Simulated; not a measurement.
# GaAs (F-43m): Zn_Ga-H, q = 0, part 2 of 2

How does the lattice of GaAs (F-43m) respond to Zn_Ga-H at charge 0, and which states lie at the filling edge? The model is a cell of 64 host atoms with 1 Zn put on a site of the host and 1 H added.

Plane-wave PAW DFT, PBE; relaxation and single points of a defect supercell.

So far: The structure; Relaxing the atoms, PBE.

### 2. Relaxing the atoms, PBE (continued)

Level of this step: plane-wave PAW DFT, PBE; relaxation of all atoms of a defect supercell.

Relaxation path:

| step | energy less that of the first step (eV) | largest force component (eV/Å) |
| --- | --- | --- |
| 1 | 0.0000 | 21.4592 |
| 2 | -5.7607 | 8.0540 |
| 3 | -7.4955 | 3.2488 |
| 4 | -8.1950 | 1.1888 |
| 5 | -8.3469 | 0.4112 |
| 6 | -8.3701 | 0.2658 |
| 7 | -8.3937 | 0.3453 |
| 8 | -8.4431 | 0.0550 |
| 9 | -8.4437 | 0.0510 |
| 10 | -8.4450 | 0.0393 |
| 11 | -8.4442 | 0.0929 |
| 12 | -8.4465 | 0.0194 |
| 13 | -8.4471 | 0.0064 |
| 14 | -8.4472 | 0.0039 |
| 15 | -8.4472 | 0.0025 |

Relaxation step 11 was tried and not accepted.

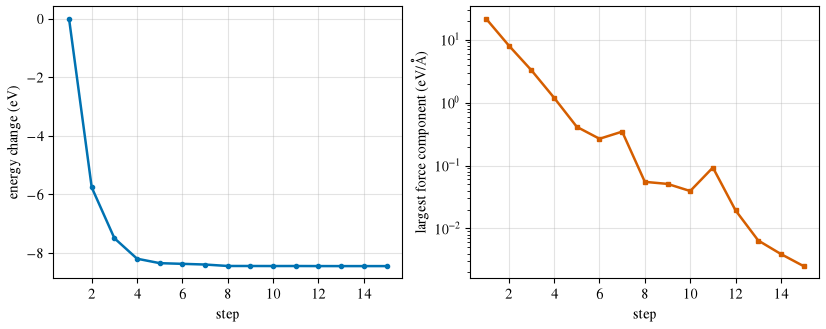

Energy and largest force along the relaxation.

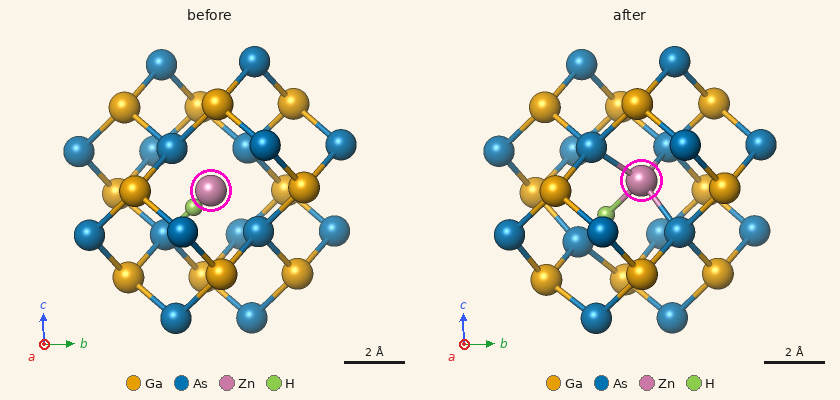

Before and after: the atoms that start within 5 Å of the centre. Zn57, which moves most, is ringed if it is among them.

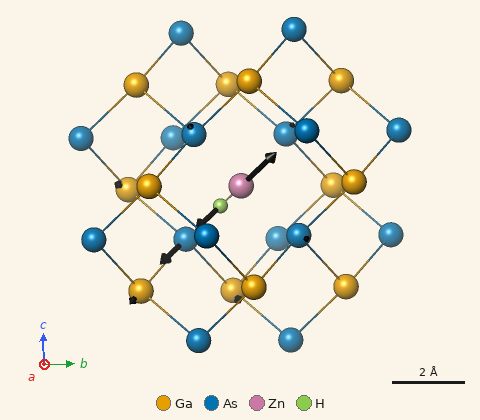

Displacements in the relaxation from the typed sites near the centre, exaggerated, the mean shift taken out; the longest in the cell stands for 0.57 Å.

The atoms that moved most (Å, from the sites as typed, ahead of the random displacement, the mean shift of all atoms taken out):

| atom | dx | dy | dz | length |
| --- | --- | --- | --- | --- |
| Zn57 | 0.329 | 0.329 | -0.334 | 0.572 |
| H65 | -0.241 | -0.241 | 0.244 | 0.419 |
| As8 | -0.227 | -0.227 | 0.228 | 0.394 |
| Ga19 | -0.076 | -0.076 | -0.050 | 0.119 |
| Ga34 | 0.043 | -0.075 | 0.072 | 0.112 |
| Ga12 | -0.075 | 0.043 | 0.072 | 0.112 |
| As46 | 0.044 | 0.044 | 0.023 | 0.066 |
| As31 | -0.018 | 0.043 | -0.033 | 0.057 |

The largest force component ends at 0.0025 eV/Å, within the tolerance of 0.01 eV/Å. The energy fell by 8.45 eV, counted from the randomly displaced start.

The atoms nearest to the centre after the run:

| atom | distance (Å) |
| --- | --- |
| Zn57 | 0.572 |
| H65 | 1.354 |
| As53 | 2.540 |
| As31 | 2.544 |
| As46 | 2.549 |
| As8 | 2.881 |
| Ga44 | 4.055 |
| Ga42 | 4.058 |
| Ga51 | 4.064 |
| Ga50 | 4.065 |
| Ga28 | 4.068 |
| Ga27 | 4.069 |
| Ga59 | 4.083 |
| Ga60 | 4.085 |
| Ga58 | 4.088 |

Neighbours of the added atoms: H65: As8 1.53, Zn57 1.93, Ga12 3.17 Å.

### 3. Single point on the relaxed structure

Defect states can disperse in a cell of this size, so the energy is taken again at a 2×2×2 shifted mesh, on the relaxed structure. This run also reports how far each state near the gap is spread, and the spin density at the nuclei.

The sampling is now a 2×2×2 shifted mesh.

The input, q0_M2.point/input.yaml:

```yaml
crystal:
  checkpoint: "../q0_M2.relax_smeared.run"
  host: checkpoint
basis:
  ecutwfc: 420
  xc_grid: 2
hamiltonian:
  xc: pbe
kpoints:
  mp_grid: { grid: [2, 2, 2], shift: [0.5, 0.5, 0.5] }
magnetization:
  spin_polarized: true
  initial_magnetization: 2
  spin_locking: { lock_magnetization: hard }
scf:
  occupations: { method: fermi_dirac, width: 0.01 }
  max_iter: 60
output:
  forces: true
  eigenvalues: true
  charged_corrections:
    epsilon: 15.8
    static_epsilon: 18.01
    defect_position: [0.5, 0.5, 0.5]
  eigenstates: { localisation: true }
  populations: true
  efg: {}
  band_densities: [{ bands: [v1, v1] }, { bands: [c1, c1] }]
  write_density: true
  write_potential: true
  volumetric_format: npy
  elf: true
checkpoint:
  read: "../q0_M2.relax_smeared.run"
  write: "../q0_M2.point.run"
  compress: false
  write_wavefunctions: false
  write_every: 100000
```

The run is started by

```
> dft run input.yaml --threads 4 --pin off --max-ram 14131MiB --backend cpu --events-out ev --progress --plain --runs-dir out
```

Numbers of over 12 decimals in the logs are rounded to 6 here.

Log:

```text
[...]
crystal.checkpoint: the structure is that of <dir>, a `relax` run, at its step 15: its result, under pbe at a charge of 0 e; 65 atoms read, 0 with a starting moment; crystal.structure_sha256 for this input is
[...]
Crystal: 65 atoms, lattice volume = 1515.719 Å³
Basis set: ecut = 420 eV, 29423 PW (Γ), exchange–correlation on 160×160×160 points (8 copies of the dense FFT grid, shifted against one another)
Bands: 539, of which v1, the nominal top of the filled ones, is band 448 counted from 1 (447 counted from 0)
Symmetry: 1 space group operations
[...]
k-points: 4 of 8 (time reversal used)
[...]
Stability of the state it starts from, as read at its close in the collinear treatment: not read negative (Ritz values of 1 − χ₀K, real part plus size of imaginary part, from 0.91 to 1.2, by its mixing steps under no symmetry); [...]
Starting moments: Σ|m| = 2 μB on 65 of 65 sites; this step starts from the density that it was given
[...]
SCF iter   1: F=—  HF=-276025.231090 eV  |F-HF|=—  |Δ(HF+E_count)|=         —  Δρ=1.47e-3 (↑1.47e-3 ↓1.46e-3)  dr2=1.91e-1  dr2_m=1.95e-3  M=2.000 μB ∫|m|=2.075 μB  β_m=0.30  ethr=2.12e-5  ⟨swp⟩=4.0  Hψ=21206  notcnv=0
[...]
spin=Collinear: Resta preconditioning applied to the charge; magnetization (m = ρ↑ − ρ↓) channel mixes plain (no charge-response kernel on spin).
SCF iter   2: F=—  HF=-276025.204972 eV  |F-HF|=—  |Δ(HF+E_count)|=   2.61e-2  Δρ=1.04e-3 (↑1.03e-3 ↓1.04e-3)  dr2=9.09e-2  dr2_m=1.07e-3  M=2.000 μB ∫|m|=2.072 μB  β_m=0.61  ethr=2.12e-5  ⟨swp⟩=2.1  Hψ=5038  notcnv=0
[...]
SCF iter   9: F=-276025.192740 eV  HF=-276025.192740 eV  |F-HF|=1.20e-7  |Δ(HF+E_count)|=   8.11e-7  Δρ=8.66e-7 (↑8.47e-7 ↓8.66e-7)  dr2=3.08e-8  dr2_m=6.60e-10  M=2.000 μB ∫|m|=2.066 μB  ethr=1.12e-11  ⟨swp⟩=8.2  Hψ=23393  notcnv=0
SCF 1 converged in 9 iterations: F = -276025.192740 eV  dr2 = 3.08e-8
[...]
SCF converged after 9 iterations
[...]
Magnetization: 2.0000 μB (449.0000 up, 447.0000 down)
Absolute magnetization: 2.0047 μB (∫|ρ↑−ρ↓|, with the PAW one-centre terms)
[...]
Per-site moments (μB) at R_I (Å): [(0.013402, 1.022391), (0.011922, 1.021329), (0.012160, 1.021083), [... 62 left out ...]
Free energy (F): -276025.192740 eV
[...]
Internal energy: -276025.188008 eV  (E = F + TS)
E sigma→0 (E₀):  -276025.190374 eV
Entropy (-TS):   -0.004732 eV (-0.073 meV/atom)
Fermi energy:    7.946985 (↑ 8.726889, ↓ 7.338147) eV
[...]
--- Forces (eV/Å), atoms counted from 1 ---
  atom   1  Ga     0.01633199     0.01631239     0.03061720
  atom   2  Ga     0.03448878     0.01975413     0.03141207
  [... 5 atoms left out ...]
  atom   8  As    -0.06686023    -0.06668002     0.03540491
  [... 22 atoms left out ...]
  atom  31  As    -0.00989169    -0.04244438    -0.02911304
  [... 10 atoms left out ...]
  atom  42  Ga     0.00778377     0.03615400     0.04388135
  [... 1 atom left out ...]
  atom  44  Ga     0.03592557     0.00818535     0.04401663
  [... 1 atom left out ...]
  atom  46  As    -0.04087780    -0.04157040    -0.06366548
  [... 3 atoms left out ...]
  atom  50  Ga     0.01414715     0.01649035     0.02401136
  atom  51  Ga     0.02888827     0.01276418     0.04935944
  [... 1 atom left out ...]
  atom  53  As    -0.04133755    -0.01024531    -0.02920048
  [... 3 atoms left out ...]
  atom  57  Zn    -0.04064357    -0.03968982     0.10952460
  [... 7 atoms left out ...]
  atom  65  H      0.15429269     0.15422993    -0.15281543
  max |Σ_I F_I| component: 1.71e-5 eV/Å
--- PAW observables at the nuclei: V_zz in 10²¹ V/m², potentials from the cell's mean, atoms counted from 1 ---
  [... 14 lines on atoms farther from the defect left out ...]
  atom   8  As V_zz =   +12.326096   η = 0.0390   by run symmetry: allowed
            electrostatic potential = -4513.558007 V   contact ρ = 235497.379149 e/Å³   contact ρ_s (e/Å³): all electrons +0.749067, valence +0.698904
  [... 44 lines on atoms farther from the defect left out ...]
  atom  31  As V_zz =    -6.108735   η = 0.2589   by run symmetry: allowed
[...]
atom  42  Ga V_zz =    -0.712319   η = 0.6459   by run symmetry: allowed
[...]
atom  44  Ga V_zz =    -0.712307   η = 0.6504   by run symmetry: allowed
[...]
atom  46  As V_zz =    -5.175536   η = 0.1679   by run symmetry: allowed
[...]
atom  50  Ga V_zz =    +0.235427   η = 0.7340   by run symmetry: allowed
[...]
atom  51  Ga V_zz =    -0.642312   η = 0.9482   by run symmetry: allowed
[...]
atom  53  As V_zz =    -6.111308   η = 0.2585   by run symmetry: allowed
[...]
atom  57  Zn V_zz =   +12.290651   η = 0.0567   by run symmetry: allowed
[...]
atom  65  H  V_zz =    +1.689945   η = 0.0002   by run symmetry: allowed
[...]
--- Band table (eV; the first three rows and the last of 8) ---
[...]
[... further k-points left out ...]
--- Löwdin populations: 65 sites ---
  site symbol       q [e]    m [muB]
     0     Ga     12.9535     0.0278
     1     Ga     12.9533     0.0244
  [... 5 atoms left out ...]
     7     As     14.8983     0.0317
  [... 22 atoms left out ...]
    30     As     15.3157     0.0473
  [... 10 atoms left out ...]
    41     Ga     12.9483     0.0233
  [... 1 atom left out ...]
    43     Ga     12.9483     0.0233
  [... 1 atom left out ...]
    45     As     15.3083     0.0537
  [... 3 atoms left out ...]
    49     Ga     12.9481     0.0241
    50     Ga     12.9475     0.0238
  [... 1 atom left out ...]
    52     As     15.3158     0.0472
  [... 3 atoms left out ...]
    56     Zn     10.8122     0.0063
  [... 7 atoms left out ...]
    64      H      1.0943     0.0023
  spilling = 0.001642 (of n_electrons = 896.000000)
--- Band densities, each state counted as filled ---
  window                                       electrons  max residual (eV)  cut levels
  bands: [v1, v1]                    1.000000 + 1.000000             2.7e-7           0
  bands: [c1, c1]                    1.000000 + 1.000000             2.4e-4           0
```

Wall time 12 min (4 threads of Arm Neoverse V1, shared host); peak memory 9.2 GiB; 47 min of CPU time.

Under PBE at a 2×2×2 shifted mesh the largest force component on this structure is 0.15 eV/Å, so it isn't at rest in these settings.

From eigenstates.tsv, first k-point; energies on the run's zero. The participation number counts the atoms that a state is spread over, of 65; bands count from 0.

| spin | band | energy (eV) | occupation | participation | largest share on | share |
| --- | --- | --- | --- | --- | --- | --- |
| down | 441 | 6.649 | 1.00 | 43.7 | As53 | 0.05 |
| down | 442 | 6.680 | 1.00 | 44.3 | As22 | 0.05 |
| down | 443 | 6.877 | 1.00 | 48.3 | As48 | 0.03 |
| down | 444 | 6.917 | 1.00 | 44.8 | As53 | 0.05 |
| down | 445 | 6.931 | 1.00 | 43.9 | As46 | 0.06 |
| down | 446 | 7.340 | 0.45 | 51.2 | As31 | 0.03 |
| down | 447 | 7.379 | 0.02 | 50.7 | As46 | 0.04 |
| down | 448 | 8.540 | 0.00 | 62.5 | Ga12 | 0.02 |
| down | 449 | 8.920 | 0.00 | 62.5 | Ga2 | 0.02 |
| down | 450 | 9.236 | 0.00 | 55.7 | Ga25 | 0.03 |
| down | 451 | 9.332 | 0.00 | 61.4 | Ga3 | 0.03 |
| up | 443 | 6.842 | 1.00 | 47.9 | As48 | 0.03 |
| up | 444 | 6.881 | 1.00 | 44.7 | As53 | 0.05 |
| up | 445 | 6.891 | 1.00 | 44.2 | As46 | 0.06 |
| up | 446 | 7.308 | 1.00 | 51.3 | As31 | 0.03 |
| up | 447 | 7.336 | 1.00 | 50.9 | As46 | 0.04 |
| up | 448 | 8.515 | 1.00 | 62.4 | Ga12 | 0.02 |
| up | 449 | 8.897 | 0.00 | 62.4 | Ga2 | 0.02 |
| up | 450 | 9.208 | 0.00 | 55.5 | Ga25 | 0.03 |
| up | 451 | 9.305 | 0.00 | 61.4 | Ga3 | 0.03 |
| up | 452 | 9.318 | 0.00 | 61.4 | Ga2 | 0.02 |
| up | 453 | 9.461 | 0.00 | 58.3 | Ga3 | 0.03 |

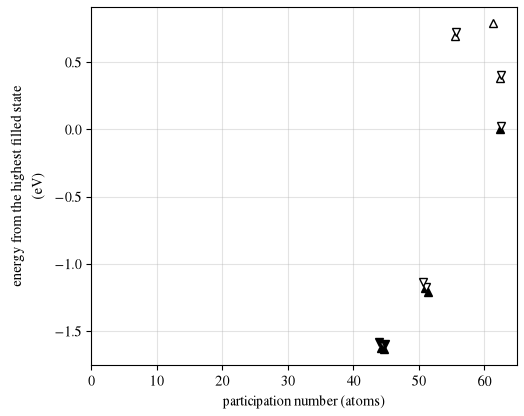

States next to the filling edge at the first k-point: energy against spread. Filled marks are occupied, open marks empty; triangles up and down are the spins.

Löwdin populations of the atoms near the centre, and their excess over far atoms of the same element, which can also hold differences between inequivalent host sites (the log counts sites from 0):

| atom | distance from the centre (Å) | electrons | excess |
| --- | --- | --- | --- |
| Zn57 | 0.57 | 10.812 | - |
| H65 | 1.35 | 1.094 | - |
| As53 | 2.54 | 15.316 | 0.308 |
| As31 | 2.54 | 15.316 | 0.308 |
| As46 | 2.55 | 15.308 | 0.300 |
| As8 | 2.88 | 14.898 | -0.110 |
| Ga44 | 4.06 | 12.948 | -0.004 |
| Ga42 | 4.06 | 12.948 | -0.004 |

The atoms' spheres hold 1.00 of the 2 μB, none over 0.03 μB.

Isotropic hyperfine couplings from the contact spin densities (Fermi contact term with core polarisation, no dipolar part), the largest:

| atom | isotope | distance from the centre (Å) | contact spin density (e/Å³) | A (MHz) |
| --- | --- | --- | --- | --- |
| Ga1 | 69Ga | 9.94 | 1.39 | 111.2 |
| Ga41 | 69Ga | 5.74 | 1.28 | 101.9 |
| Ga25 | 69Ga | 5.74 | 1.28 | 101.7 |
| Ga49 | 69Ga | 5.74 | 1.28 | 101.7 |
| Ga3 | 69Ga | 7.03 | 1.22 | 97.6 |
| Ga2 | 69Ga | 7.02 | 1.22 | 97.2 |
| Ga4 | 69Ga | 7.02 | 1.22 | 97.2 |
| Ga18 | 69Ga | 7.04 | 1.18 | 93.7 |
| Ga20 | 69Ga | 7.04 | 1.18 | 93.7 |
| Ga36 | 69Ga | 7.03 | 1.17 | 93.3 |

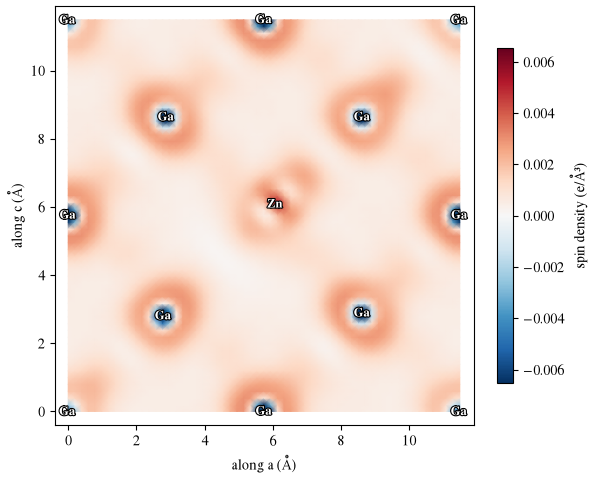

Spin density in the ac plane at fractional y = 0.500, through the centre, with atoms of Ga and Zn within 0.45 Å of it.

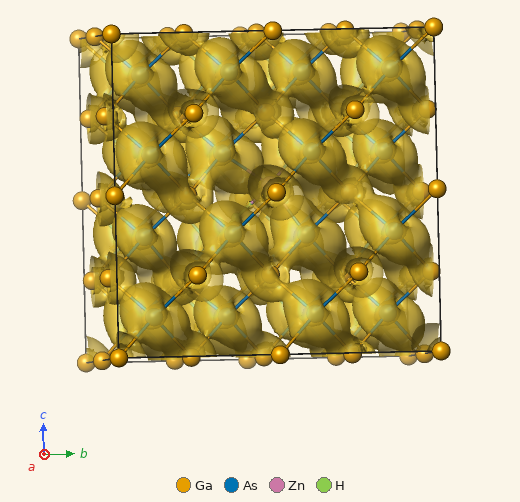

Surfaces of spin density = ±0.0022 e/Å³, which hold about 50 % of the integral of its size. The two colours are the two signs. Bonds to atoms that aren't drawn are left out.

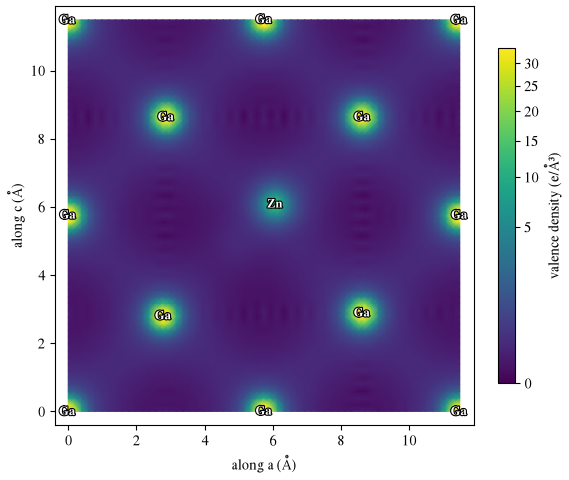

Valence density in the ac plane at fractional y = 0.500, through the centre, with atoms of Ga and Zn within 0.45 Å of it. It is the smooth field of the valence electrons, not physical close to the nuclei. The colour scale is stretched toward low values.

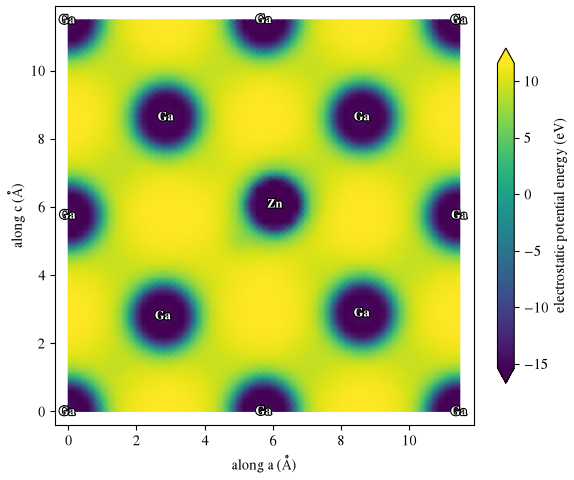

Electrostatic potential energy in the ac plane at fractional y = 0.500, through the centre, with atoms of Ga and Zn within 0.45 Å of it. With pseudopotentials it is smooth inside the atoms' cores, unlike the true potential.

From the caveats of place-levels on the PBE run of this state at a 2×2×2 shifted mesh, each cut to its opening words:

- charge 0 (2 μB): its displacements don't fall off away from the defect: farther atoms stand 0.015 Å off the host's places
- charge 0 (2 μB): its moments are held at its close (magnetization.spin_locking), by a field of 0.608 eV a Bohr magneton, and its energy and levels are of the state that this [...]

### 4. Summary of results

```
charge                                                                 : 0
total moment                                                           : 2.00 μB, locked in the input
energy over the lowest state of this charge, uncorrected               : 1.19 eV
energy gained in the first finished relaxation of this state as set up : 8.45 eV, from the start as set up
largest displacement from the places given at the start                : 0.57 Å
atoms nearest to the centre                                            : Zn 0.57, H 1.35, As 2.54, As 2.54, As 2.55, As 2.88 Å
states at the filling edge                                             : filled in part
```

What this shows: At charge 0 the cell relaxes by 8.45 eV from its start (a figure that depends in part on that start) in its first finished relaxation; after the last one (PBE) atoms stand up to 0.57 Å from the places given at the start. place-levels (PBE) holds charge 0 at 0 μB (lowest) and 2 μB (1.19 eV over the lowest). Another run of this charge, with another spin or start, lies 1.19 eV lower under PBE at a 2×2×2 shifted mesh, so this is not the ground state. The energy fell by 8.447 eV from the randomly displaced start; against the sites as typed, Zn57 ends farthest off, by 0.57 Å, once the mean shift is taken out. Under PBE at a 2×2×2 shifted mesh, some levels at the filling edge are filled in part, under a smearing of 0.01 eV. Under PBE the spin or a carrier reads as spread out; as far as it is, those hyperfine couplings shrink as the cell grows and aren't those of a centre alone. Keep in mind: PBE makes the gap too small and tends to spread out bound carriers; force components of up to 0.15 eV/Å remain in a run at the final settings.

[Logs are printed without paths, hosts, clocks, repeated set-up lines and the standing remarks that a program may print on its own settings, such as how far it seeks lower states.]

[Hosts, paths, dates, database ids (printed as entryN), source tags and the programs' standing remarks are cut or masked in the printed files.]

[A defect's name tells the site on which it was built; relaxed atoms can leave that site.]

[For some hosts the program warned that the k-mesh of the response run may be too coarse for force constants and the static dielectric constant; such warnings are not shown here.]
